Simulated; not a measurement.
# How the atoms sit in Ba₄Bi₃

Ba₄Bi₃, cubic, space group I4̄3d (No. 220); a = 10.490 Å. The picture shows the structure after relaxing cell and atoms with PBEsol.

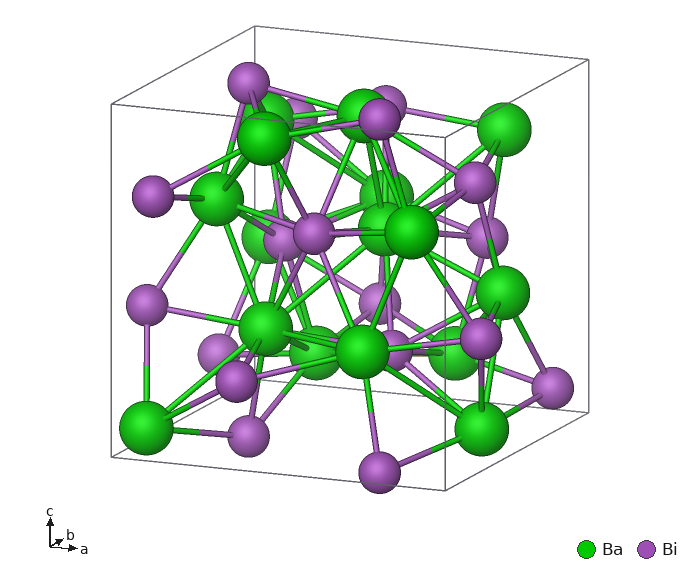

Thin lines mark the conventional cell.

Around each Ba lie six Bi and five Ba, nine at 3.52–4.01 Å and two at 4.54 Å. Around each Bi lie eight Ba, four at 3.52 Å and four at 3.75 Å.

With 4 formula units in a cell of 1154.4 Å³ the density is 6.77 g/cm³. The structure is taken as given: this run doesn't tell whether it is the form that the compound takes at room conditions.

Run time: 63 s on 4 threads of Intel Xeon Platinum 8259CL at 2.50GHz (Skylake/Cascade Lake), shared host (cell relaxation, PBEsol, Ba4Bi3, 14 atoms, k-mesh 5×5×5, cutoff 420 eV).
